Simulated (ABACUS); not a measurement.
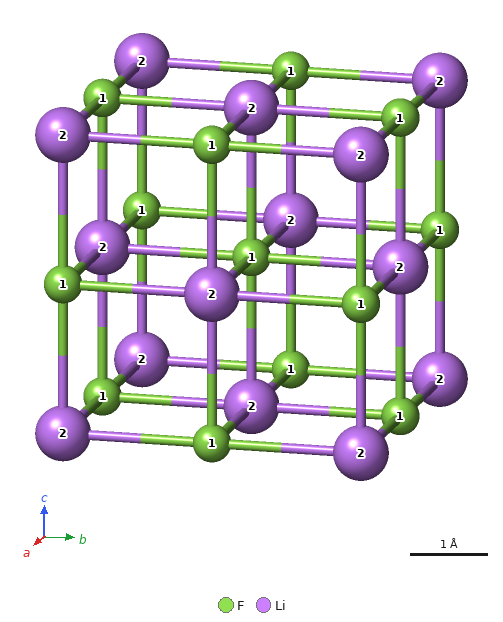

Figure 1. The input geometry (ball-and-stick view of the cell 4 times as large as that of the calculation, set on its symmetry axes, seen slightly off an axis; atoms are numbered from 1 in the order of the input).

# Run report: LiF, band-structure run

The run: band-structure run of LiF (Fm-3m, 2 atoms in the cell). Method and program: Kohn-Sham DFT of a periodic cell, LDA, GBRV ultrasoft 1.5 LDA, no spin polarisation (ABACUS 3.10.1).

The structure derives from an entry of the Crystallography Open Database. It belongs to a series of runs on one base structure; here: bands on the converged density.

### The input
```
INPUT_PARAMETERS
suffix              LiF
calculation         nscf
basis_type          pw
pseudo_dir          ./
symmetry            -1
dft_functional      pz
ecutwfc             40.0
pseudo_rcut         10
nspin               1
nbands              15
ks_solver           dav
smearing_method     fd
smearing_sigma      0.00367493
scf_thr             1e-08
scf_nmax            100
mixing_type         broyden
mixing_beta         0.7
ecutrho             320.0
init_chg            file
pw_diag_thr         1e-07
out_band            1
kpar                4
```

### File STRU
```
ATOMIC_SPECIES
F 18.9984 f_lda_v1.4.uspp.F.UPF
Li 6.9400 li_lda_v1.4.uspp.F.UPF

LATTICE_CONSTANT
1.8897261246

LATTICE_VECTORS
0.0000000000 2.0140000000 2.0140000000
2.0140000000 0.0000000000 2.0140000000
2.0140000000 2.0140000000 0.0000000000

ATOMIC_POSITIONS
Direct

F
0.0
1
0.5000000000 0.5000000000 0.5000000000 1 1 1

Li
0.0
1
0.0000000000 0.0000000000 0.0000000000 1 1 1
```

### File KPT
```
K_POINTS
12
Line
0.00000000 0.00000000 0.00000000 10 // G
0.50000000 0.00000000 0.50000000 10 // X
0.50000000 0.25000000 0.75000000 10 // W
0.37500000 0.37500000 0.75000000 10 // K
0.00000000 0.00000000 0.00000000 10 // G
0.50000000 0.50000000 0.50000000 10 // L
0.62500000 0.25000000 0.62500000 10 // U
0.50000000 0.25000000 0.75000000 10 // W
0.50000000 0.50000000 0.50000000 10 // L
0.37500000 0.37500000 0.75000000 1 // K
0.62500000 0.25000000 0.62500000 10 // U
0.50000000 0.00000000 0.50000000 1 // X
```

Command:
```bash
OMP_NUM_THREADS=1 mpirun -np 4 abacus > log
```

### The program's output
```
ABACUS v3.10.1

               Atomic-orbital Based Ab-initio Computation at UStc

 ------------------------------------------------------------------------------------

 READING GENERAL INFORMATION
                           global_out_dir = OUT.LiF/
                           global_in_card = INPUT
                               pseudo_dir = ./
                              orbital_dir =
                                    DSIZE = 4
                                    GSIZE = 1

 READING UNITCELL INFORMATION
                                    ntype = 2
                  lattice constant (Bohr) = 1.88973
              lattice constant (Angstrom) = 1

 READING ATOM TYPE 1
                               atom label = F
                      L=0, number of zeta = 1
                      L=1, number of zeta = 1
                      L=2, number of zeta = 1
             number of atom for this type = 1

 READING ATOM TYPE 2
                               atom label = Li
                      L=0, number of zeta = 1
                      L=1, number of zeta = 1
                      L=2, number of zeta = 1
             number of atom for this type = 1

                        TOTAL ATOM NUMBER = 2
DIRECT COORDINATES
    atom                   x                   y                   z     mag                  vx                  vy                  vz
taud_F1            0.5000000000        0.5000000000        0.5000000000  0.0000        0.0000000000        0.0000000000        0.0000000000
taud_Li1            0.0000000000        0.0000000000        0.0000000000  0.0000        0.0000000000        0.0000000000        0.0000000000

                          Volume (Bohr^3) = 110.257
                             Volume (A^3) = 16.3383

 Lattice vectors: (Cartesian coordinate: in unit of a_0)
                   +0              +2.014              +2.014
               +2.014                  +0              +2.014
               +2.014              +2.014                  +0
 Reciprocal vectors: (Cartesian coordinate: in unit of 2 pi/a_0)
            -0.248262           +0.248262           +0.248262
            +0.248262           -0.248262           +0.248262
            +0.248262           +0.248262           -0.248262
 The esolver type has been set to : ksdft_pw

                PAO radial cut off (Bohr) = 10

 Read in pseudopotential file is f_lda_v1.4.uspp.F.UPF
                     pseudopotential type = US
          exchange-correlation functional = PZ
                 nonlocal core correction = 0
                        valence electrons = 7
                                     lmax = 1
                           number of zeta = 2
                     number of projectors = 4
                           L of projector = 0
                           L of projector = 0
                           L of projector = 1
                           L of projector = 1
                PAO radial cut off (Bohr) = 10

 Read in pseudopotential file is li_lda_v1.4.uspp.F.UPF
                     pseudopotential type = US
          exchange-correlation functional = PZ
                 nonlocal core correction = 0
                        valence electrons = 3
                                     lmax = 1
                           number of zeta = 3
                     number of projectors = 5
                           L of projector = 0
                           L of projector = 0
                           L of projector = 0
                           L of projector = 1
                           L of projector = 1
     initial pseudo atomic orbital number = 9

 SETUP THE ELECTRONS NUMBER
             electron number of element F = 7
       total electron number of element F = 7
            electron number of element Li = 3
      total electron number of element Li = 3
            AUTOSET number of electrons:  = 10
                           occupied bands = 5
                                   NBANDS = 15
                                   NLOCAL = 18

%%%%%%%%%%%%%%%%%%%%%%%%%%%%%%%%%%%%%%%%%%%%%%%%%%%%%%%%%%%%%%%%%%%%%%%%%%%%%%%%%%%%%%%%%%%%%%%%%%%%%%%%%%
 Warning: the number of valence electrons in pseudopotential > 1 for Li: [He] 2s1
 Pseudopotentials with additional electrons can yield (more) accurate outcomes, but may be less efficient.
 If you're confident that your chosen pseudopotential is appropriate, you can safely ignore this warning.
%%%%%%%%%%%%%%%%%%%%%%%%%%%%%%%%%%%%%%%%%%%%%%%%%%%%%%%%%%%%%%%%%%%%%%%%%%%%%%%%%%%%%%%%%%%%%%%%%%%%%%%%%%

 SETUP THE PLANE WAVE BASIS
 energy cutoff for charge/potential (unit:Ry) = 160
            fft grid for charge/potential = [ 24, 24, 24 ]
                        fft grid division = [ 1, 1, 1 ]
        big fft grid for charge/potential = [ 32, 32, 32 ]
                                     nbxx = 32768
                                     nrxx = 13824

 SETUP PLANE WAVES FOR CHARGE/POTENTIAL
                    number of plane waves = 3719
                         number of sticks = 313

 PARALLEL PW FOR CHARGE/POTENTIAL
     PROC   COLUMNS(POT)             PW
        1            313           3719
 --------------- sum -------------------
        1            313           3719
                            number of |g| = 80
                                  max |g| = 14.2991
                                  min |g| = 0

 energy cutoff for dense charge/potential (unit:Ry) = 320
      fft grid for dense charge/potential = [ 32, 32, 32 ]
                                     nrxx = 32768

 SETUP PLANE WAVES FOR dense CHARGE/POTENTIAL
                    number of plane waves = 10777
                         number of sticks = 649

 PARALLEL PW FOR dense CHARGE/POTENTIAL
     PROC   COLUMNS(POT)             PW
        1            649          10777
 --------------- sum -------------------
        1            649          10777
                            number of |g| = 159
                                  max |g| = 28.8448
                                  min |g| = 0

----------- Double Check Mixing Parameters Begin ------------
mixing_type: broyden
mixing_beta: 0.7
mixing_gg0: 1
mixing_gg0_min: 0.1
mixing_ndim: 8
----------- Double Check Mixing Parameters End ------------

 SETUP K-POINTS
                                    nspin = 1
                                   nkstot = 102
K-POINTS DIRECT COORDINATES
 KPOINTS    DIRECT_X    DIRECT_Y    DIRECT_Z  WEIGHT
       1  0.00000000  0.00000000  0.00000000  1.0000
       2  0.05000000  0.00000000  0.05000000  1.0000
       3  0.10000000  0.00000000  0.10000000  1.0000
       4  0.15000000  0.00000000  0.15000000  1.0000
       5  0.20000000  0.00000000  0.20000000  1.0000
       6  0.25000000  0.00000000  0.25000000  1.0000
       7  0.30000000  0.00000000  0.30000000  1.0000
       8  0.35000000  0.00000000  0.35000000  1.0000
       9  0.40000000  0.00000000  0.40000000  1.0000
      10  0.45000000  0.00000000  0.45000000  1.0000
      11  0.50000000  0.00000000  0.50000000  1.0000
      12  0.50000000  0.02500000  0.52500000  1.0000
      13  0.50000000  0.05000000  0.55000000  1.0000
      14  0.50000000  0.07500000  0.57500000  1.0000
      15  0.50000000  0.10000000  0.60000000  1.0000
      16  0.50000000  0.12500000  0.62500000  1.0000
      17  0.50000000  0.15000000  0.65000000  1.0000
      18  0.50000000  0.17500000  0.67500000  1.0000
      19  0.50000000  0.20000000  0.70000000  1.0000
      20  0.50000000  0.22500000  0.72500000  1.0000
      21  0.50000000  0.25000000  0.75000000  1.0000
      22  0.48750000  0.26250000  0.75000000  1.0000
      23  0.47500000  0.27500000  0.75000000  1.0000
      24  0.46250000  0.28750000  0.75000000  1.0000
      25  0.45000000  0.30000000  0.75000000  1.0000
      26  0.43750000  0.31250000  0.75000000  1.0000
      27  0.42500000  0.32500000  0.75000000  1.0000
      28  0.41250000  0.33750000  0.75000000  1.0000
      29  0.40000000  0.35000000  0.75000000  1.0000
      30  0.38750000  0.36250000  0.75000000  1.0000
[... 72 further k points ...]

           k-point number in this process = 26
       minimum distributed K point number = 25

[... K-POINTS CARTESIAN COORDINATES: 26 rows ...]

[... K-POINTS DIRECT COORDINATES: 26 rows ...]

 SETUP PLANE WAVES FOR WAVE FUNCTIONS
     energy cutoff for wavefunc (unit:Ry) = 40
              fft grid for wave functions = [ 24, 24, 24 ]
                    number of plane waves = 725
                         number of sticks = 109

 PARALLEL PW FOR WAVE FUNCTIONS
     PROC   COLUMNS(POT)             PW
        1            109            725
 --------------- sum -------------------
        1            109            725

 SETUP NONLOCAL PSEUDOPOTENTIALS IN PLANE WAVE BASIS
 F non-local projectors:
 projector 1 L=0
 projector 2 L=0
 projector 3 L=1
 projector 4 L=1
 Li non-local projectors:
 projector 1 L=0
 projector 2 L=0
 projector 3 L=0
 projector 4 L=1
 projector 5 L=1
      TOTAL NUMBER OF NONLOCAL PROJECTORS = 17

 Init Non-Local PseudoPotential table :
 Init Non-Local-Pseudopotential done.

                                     npwx = 495

 Make real space PAO into reciprocal space.
       max mesh points in Pseudopotential = 625
     dq(describe PAO in reciprocal space) = 0.01
                                    max q = 763

 number of pseudo atomic orbitals for F is 2

 number of pseudo atomic orbitals for Li is 3
WARNING: norm of atomic wavefunction # 2 of atomic type Li is 0.999315, renormalized
WARNING: norm of atomic wavefunction # 3 of atomic type Li is 0.995764, renormalized

 -------------------------------------------
 NONSELF-CONSISTENT
 -------------------------------------------
                                 init_chg = file
 try to read charge from file
 Read in the charge density: OUT.LiF//LiF-CHARGE-DENSITY.restart

 PW ALGORITHM --------------- ION=   1  ELEC=   1--------------------------------
 k(1/102) Iter steps (avg)=9 threshold=1e-07
 k(2/102) Iter steps (avg)=9 threshold=1e-07
 k(3/102) Iter steps (avg)=9 threshold=1e-07
 k(4/102) Iter steps (avg)=9 threshold=1e-07
 k(5/102) Iter steps (avg)=11 threshold=1e-07
 k(6/102) Iter steps (avg)=12 threshold=1e-07
 k(7/102) Iter steps (avg)=16 threshold=1e-07
 k(8/102) Iter steps (avg)=13 threshold=1e-07
 k(9/102) Iter steps (avg)=16 threshold=1e-07
 k(10/102) Iter steps (avg)=20 threshold=1e-07
 k(11/102) Iter steps (avg)=17 threshold=1e-07
 k(12/102) Iter steps (avg)=18 threshold=1e-07
 k(13/102) Iter steps (avg)=16 threshold=1e-07
 k(14/102) Iter steps (avg)=19 threshold=1e-07
 k(15/102) Iter steps (avg)=19 threshold=1e-07
 k(16/102) Iter steps (avg)=18 threshold=1e-07
 k(17/102) Iter steps (avg)=19 threshold=1e-07
 k(18/102) Iter steps (avg)=20 threshold=1e-07
 k(19/102) Iter steps (avg)=20 threshold=1e-07
 k(20/102) Iter steps (avg)=19 threshold=1e-07
 k(21/102) Iter steps (avg)=20 threshold=1e-07
 k(22/102) Iter steps (avg)=18 threshold=1e-07
 k(23/102) Iter steps (avg)=20 threshold=1e-07
 k(24/102) Iter steps (avg)=18 threshold=1e-07
 k(25/102) Iter steps (avg)=17 threshold=1e-07
 k(26/102) Iter steps (avg)=18 threshold=1e-07
[... levels at 26 k points of this process ...]

 Density error is 0.00000000000
                          Error Threshold = 1.00000000000e-07
----------------------------------------------------------
     Energy           Rydberg                 eV
----------------------------------------------------------
 E_KohnSham     -63.1690578232       -859.4591236870
 E_KS(sigma->0) -63.1690578232       -859.4591236870
 E_Harris       -63.1690578232       -859.4591236870
 E_band         -8.8590725256        -120.5338653428
 E_one_elec     -26.9834785775       -367.1290605146
 E_Hartree      17.2671752625        234.9319719348
 E_xc           -12.5044778447       -170.1321492030
 E_Ewald        -40.9482766635       -557.1298859041
 E_entropy(-TS) 0.0000000000         0.0000000000
 E_descf        0.0000000000         0.0000000000
 E_exx          0.0000000000         0.0000000000
 E_Fermi        0.1757338955         2.3909823111
----------------------------------------------------------

 charge density convergence is achieved
 final etot is -859.45912369 eV
 EFERMI = 2.3909823111 eV

 STATE ENERGY(eV) AND OCCUPATIONS    NSPIN == 1
 1/26 kpoint (Cartesian) = 0.0000 0.0000 0.0000 (459 pws)
       1       -39.2390      0.0196078
       2       -19.1242      0.0196078
       3       0.459938      0.0196078
       4       0.459938      0.0196078
       5       0.459938      0.0196078
       6        9.27155    3.37739e-62
       7        23.9167        0.00000
       8        23.9167        0.00000
       9        23.9167        0.00000
      10        24.3979        0.00000
      11        24.3979        0.00000
      12        24.3979        0.00000
      13        27.3106        0.00000
      14        31.6336        0.00000
      15        31.6336        0.00000

 2/26 kpoint (Cartesian) = 0.0000 0.024826 0.0000 (487 pws)
       1       -39.2367      0.0196078
       2       -19.1108      0.0196078
       3       0.391309      0.0196078
       4       0.433158      0.0196078
       5       0.433158      0.0196078
       6        9.37471    4.29044e-63
       7        23.0155        0.00000
       8        23.0155        0.00000
       9        23.5180        0.00000
      10        23.5895        0.00000
      11        25.5261        0.00000
      12        25.5261        0.00000
      13        28.3036        0.00000
      14        31.7220        0.00000
      15        32.1190        0.00000

 3/26 kpoint (Cartesian) = 0.0000 0.049652 0.0000 (495 pws)
       1       -39.2302      0.0196078
       2       -19.0707      0.0196078
       3       0.191996      0.0196078
       4       0.357012      0.0196078
       5       0.357012      0.0196078
       6        9.67821    9.91635e-66
       7        22.1300        0.00000
       8        22.1300        0.00000
       9        22.2414        0.00000
      10        22.5968        0.00000
      11        27.0875        0.00000
      12        27.0875        0.00000
      13        30.2063        0.00000
      14        31.9875        0.00000
      15        33.2262        0.00000

 4/26 kpoint (Cartesian) = 0.0000 0.074479 0.0000 (487 pws)
       1       -39.2202      0.0196078
       2       -19.0049      0.0196078
       3      -0.125439      0.0196078
       4       0.239729      0.0196078
       5       0.239729      0.0196078
       6        10.1647    5.89709e-70
       7        20.9388        0.00000
       8        21.4451        0.00000
       9        21.4451        0.00000
      10        21.5498        0.00000
      11        28.8788        0.00000
      12        28.8788        0.00000
      13        32.4286        0.00000
      14        32.4333        0.00000
      15        34.3345        0.00000

 5/26 kpoint (Cartesian) = 0.0000 0.099305 0.0000 (480 pws)
       1       -39.2078      0.0196078
       2       -18.9162      0.0196078
       3      -0.538186      0.0196078
       4      0.0934857      0.0196078
       5      0.0934858      0.0196078
       6        10.8067    1.56514e-75
       7        19.7787        0.00000
       8        20.5837        0.00000
       9        20.9465        0.00000
      10        20.9465        0.00000
      11        30.8840        0.00000
      12        30.8840        0.00000
      13        33.0423        0.00000
      14        34.8875        0.00000
      15        34.9615        0.00000

 6/26 kpoint (Cartesian) = 0.0000 0.12413 0.0000 (480 pws)
       1       -39.1942      0.0196078
       2       -18.8095      0.0196078
       3       -1.01163      0.0196078
       4     -0.0667964      0.0196078
       5     -0.0667963      0.0196078
       6        11.5672    3.87647e-82
       7        18.7856        0.00000
       8        19.7688        0.00000
       9        20.6089        0.00000
      10        20.6089        0.00000
      11        33.0861        0.00000
      12        33.0861        0.00000
      13        33.8224        0.00000
      14        34.9906        0.00000
      15        37.5441        0.00000

[... levels at 20 further k points ...]

 --------------------------------------------
 !FINAL_ETOT_IS -859.4591236869563 eV
 --------------------------------------------

 Output bands in file: OUT.LiF/BANDS_1.dat
```

### Standard output
```
ABACUS v3.10.1

               Atomic-orbital Based Ab-initio Computation at UStc

%%%%%%%%%%%%%%%%%%%%%%%%%%%%%%%%%%%%%%%%%%%%%%%%%%%%%%%%%%%%%%%%%%%%%%%%%%%%%%%%%%%%%%%%%%%%%%%%%%%%%%%%%
 Warning: the number of valence electrons in pseudopotential > 1 for Li: [He] 2s1
 Pseudopotentials with additional electrons can yield (more) accurate outcomes, but may be less efficient.
 If you're confident that your chosen pseudopotential is appropriate, you can safely ignore this warning.
%%%%%%%%%%%%%%%%%%%%%%%%%%%%%%%%%%%%%%%%%%%%%%%%%%%%%%%%%%%%%%%%%%%%%%%%%%%%%%%%%%%%%%%%%%%%%%%%%%%%%%%%%

 UNIFORM GRID DIM        : 24 * 24 * 24
 UNIFORM GRID DIM(BIG)   : 32 * 32 * 32
 UNIFORM GRID DIM(DENSE) : 32 * 32 * 32
 ---------------------------------------------------------
 ---------------------------------------------------------
 SPIN    KPOINTS         PROCESSORS  THREADS
 1       102             4           4
 ---------------------------------------------------------
 Use plane wave basis
 ---------------------------------------------------------
 ELEMENT NATOM       XC
 F       1
 Li      1
 ---------------------------------------------------------
 Initial plane wave basis and FFT box
 ---------------------------------------------------------
 -------------------------------------------
 NONSELF-CONSISTENT :
 -------------------------------------------
 START CHARGE      : file
 ITER       ETOT/eV          EDIFF/eV         DRHO     TIME/s
 DA1     -8.59459124e+02   0.00000000e+00   0.0000e+00   2.42
```

### Key numbers

```json
{"quantity": "outcome", "value": "converged"}
{"quantity": "space group (tolerance 0.01 Å)", "value": "Fm-3m (225)"}
{"quantity": "electrons treated", "value": "10"}
{"quantity": "Fermi energy of the self-consistent step", "value": "2.307 eV"}
{"quantity": "gap on the band path", "value": "8.81 eV"}
{"quantity": "hardware", "value": "4 threads of Intel Xeon @ 2.50GHz (Skylake/Cascade Lake), 12 GiB of memory available, shared host"}
{"quantity": "wall time", "value": "3.4 s (CPU time 13 s)"}
{"quantity": "peak memory", "value": "0.36 GiB"}
```
